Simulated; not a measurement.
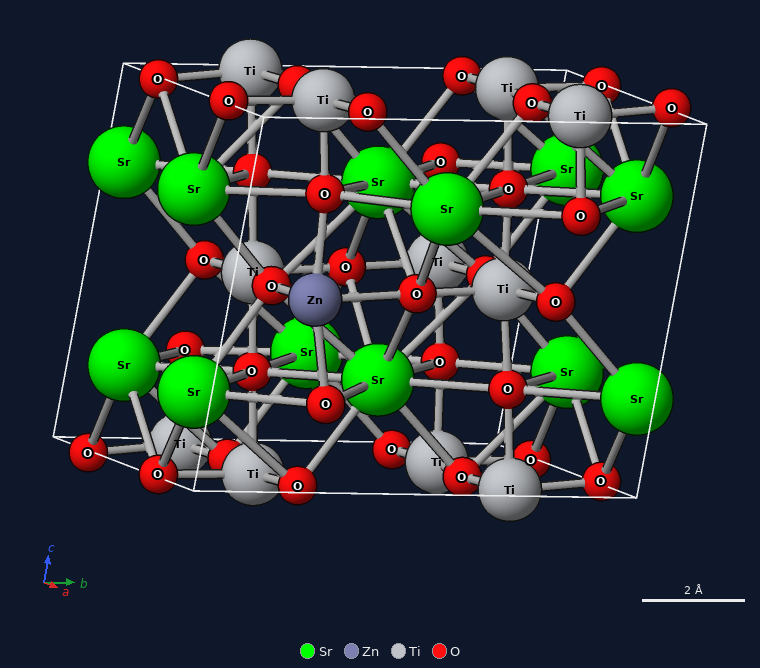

Figure 1. The structure (ball-and-stick view of the cell of the calculation, seen slightly off an axis). An atom can appear more than once, as a periodic image.

## Single-point calculation of Sr$_{8}$Ti$_{7}$ZnO$_{20}$ (charge −1) (part 1 of 3)

- system: Sr$_{8}$Ti$_{7}$ZnO$_{20}$ (defect cell, 36 atoms in the cell, total charge −1)
- method: DFT PBE, scalar-relativistic, plane waves, PAW, spin-polarised

The structure derives from a Materials Project entry. Figures and captions count atoms from 1; the log counts them from 0 in places.

**Input**
```yaml
crystal:
  lattice:
    - [0.0, 0.0, -7.880074]
    - [7.81546, 0.0, -3.940037]
    - [0.0, -7.950674, -3.940037]
  atoms:
    - { symbol: Sr, position: [0.6211904349, 0.0013832363, 0.7530643995] }
    - { symbol: Sr, position: [0.1244170077, 0.0013170796, 0.7530644798] }
    - { symbol: Sr, position: [0.6304270134, 0.493188421, 0.2532651104] }
    - { symbol: Sr, position: [0.1231491712, 0.4931881137, 0.2532255436] }
    - { symbol: Sr, position: [0.8744295198, 0.0015048676, 0.2468059511] }
    - { symbol: Sr, position: [0.377316751, 0.0014369703, 0.2468018318] }
    - { symbol: Sr, position: [0.8764127328, 0.4935800458, 0.7460252282] }
    - { symbol: Sr, position: [0.384016184, 0.4935699977, 0.7459879129] }
    - { symbol: Zn, position: [0.8842585759, 0.231913798, 0.4996449231], spin: 0.2 }
    - { symbol: Ti, position: [0.3734801861, 0.2537389033, 0.4992601355], spin: 0.07 }
    - { symbol: Ti, position: [0.873336451, 0.7542929337, -0.0009303423] }
    - { symbol: Ti, position: [0.3759306488, 0.7468469785, 0.0013213289], spin: -0.05 }
    - { symbol: Ti, position: [0.6251054456, 0.2538635173, -0.0040312118] }
    - { symbol: Ti, position: [0.1252567366, 0.2466827492, 0.0028369967] }
    - { symbol: Ti, position: [0.6314822005, 0.7369568159, 0.500150724] }
    - { symbol: Ti, position: [0.125900466, 0.7482885534, 0.4998455282], spin: -0.08 }
    - { symbol: O, position: [0.7393236769, 0.2586977021, 0.762702091], spin: 0.2 }
    - { symbol: O, position: [0.2494786433, 0.2523440949, 0.7486728376] }
    - { symbol: O, position: [0.750351515, 0.7491440456, 0.2502356191] }
    - { symbol: O, position: [0.246792955, 0.7559389985, 0.2504740918] }
    - { symbol: O, position: [0.0014275954, 0.2603277451, 0.2368570382], spin: 0.2 }
    - { symbol: O, position: [0.4983239562, 0.2514074685, 0.251925172] }
    - { symbol: O, position: [-0.0030763539, 0.7571652952, 0.7489934842] }
    - { symbol: O, position: [0.4998832361, 0.7505212135, 0.7497884169] }
    - { symbol: O, position: [0.6319475779, 0.2134752549, 0.5000580708], spin: 0.2 }
    - { symbol: O, position: [0.1547128511, 0.2131376388, 0.5000535609], spin: 0.2 }
    - { symbol: O, position: [0.6407731605, 0.7203999208, -0.0001210678] }
    - { symbol: O, position: [0.1389975237, 0.7203943315, -0.0001610126] }
    - { symbol: O, position: [0.8615953168, 0.2786603121, -0.0004364449] }
    - { symbol: O, position: [0.3602156863, 0.2786571578, -0.0004814701] }
    - { symbol: O, position: [0.8579249488, 0.7834815214, 0.4999045629] }
    - { symbol: O, position: [0.358885379, 0.7832258169, 0.4999024576] }
    - { symbol: O, position: [0.7464101323, -0.0001966852, 0.0073876635] }
    - { symbol: O, position: [0.2528109681, 6.12228e-05, -0.005664121] }
    - { symbol: O, position: [0.7473512446, 0.5049114324, 0.5008048048], spin: 0.2 }
    - { symbol: O, position: [0.2478367721, 0.5038653547, 0.500160164] }
magnetization:
  spin_polarized: true
total_charge: -1
basis:
  ecutwfc: 420
  fft_grid_basis: typed
kpoints:
  mp_grid: { grid: [2, 2, 2] }
hamiltonian:
  xc: pbe
  pseudopotentials: { kind: paw }
scf:
  occupations: { method: gaussian, width: 0.05 }
output:
  forces: true
  stress: false
  eigenvalues: true
  bader: true
  write_density: true
  volumetric_format: npy
  populations: true
```

Machine: 4 threads of Intel Xeon (Granite Rapids), 32 GiB of memory available, shared host.

Run as:
```bash
dft run input.yaml --threads 4 --pin off --max-ram 10240MiB --backend cpu --events-out ev --progress --plain --runs-dir out
```

**Output**
```
Engine: dft, x86_64-unknown-linux-gnu
Pseudopotentials: kind: paw
Pseudopotential: Sr, paw, valence charge 10, recommended cutoff 420 eV (normal), Sr.paw
Pseudopotential: Zn, paw, valence charge 12, recommended cutoff 420 eV (normal), Zn.paw
Pseudopotential: Ti, paw, valence charge 12, recommended cutoff 420 eV (normal), Ti.paw
Pseudopotential: O, paw, valence charge 6, recommended cutoff 420 eV (normal), O.paw
Functional definition: PBE
  parameter kappa = 0.804
  parameter beta = 0.06672455060314922
  exchange = pbe_x(kappa = kappa, mu = beta*pi^2/3)
  correlation = pbe_c(beta = beta)
Crystal: 36 atoms, lattice volume = 489.653 Å³
Basis set: ecut = 420 eV, 9581 PW (Γ), exchange–correlation on 108×120×120 points (8 copies of the dense FFT grid, shifted against one another)
Bands: 186, of which v1, the nominal top of the filled ones, is band 149 counted from 1 (148 counted from 0)
Symmetry: 1 space group operations
Space group: P1 (ITA 1), of the structure as read, at distance tolerance 7.9e-5 Å
Magnetic group: BNS 1.1 (UNI 1), of the structure as read, at distance tolerance 7.9e-5 Å
k-points: 8
Non-local potential: Sr, projectors of the file, l = 0: 3, l = 1: 2, l = 2: 2
Non-local potential: Zn, projectors of the file, l = 0: 2, l = 1: 2, l = 2: 3, l = 3: 1
Non-local potential: Ti, projectors of the file, l = 0: 3, l = 1: 2, l = 2: 3, l = 3: 1
Non-local potential: O, projectors of the file, l = 0: 2, l = 1: 2, l = 2: 1
PAW form: soft (Blöchl's): semilocal exchange-correlation on the pseudo side does not see the compensation charge
PAW one-centre angular grid: Sr, 110 points (default); XC on 64 Gauss nodes
PAW one-centre angular grid: Zn, 590 points (default); XC on 64 Gauss nodes
PAW one-centre angular grid: Ti, 590 points (default); XC on 64 Gauss nodes
PAW one-centre angular grid: O, 110 points (default); XC on 64 Gauss nodes
Initial density: superposition of atomic densities (chi_scale 0.1, normalization cell, long waves kept (reshape's long-wave potential 0.05 eV rms))
Starting moments: Σ|m| = 1.4 μB on 9 of 36 sites
Initial wavefunctions: pseudopotential atomic-orbital guess
Functional: x = pbe(κ = 0.804, μ = 0.2195149727645171), c = pbe(β = 0.06672455060314922)
```

Run time: the run behind this (36 atoms in its input) took 2.9 min of wall time on 4 threads of Intel Xeon 6975P-C (Granite Rapids). The machine was shared, and the program was a development build.
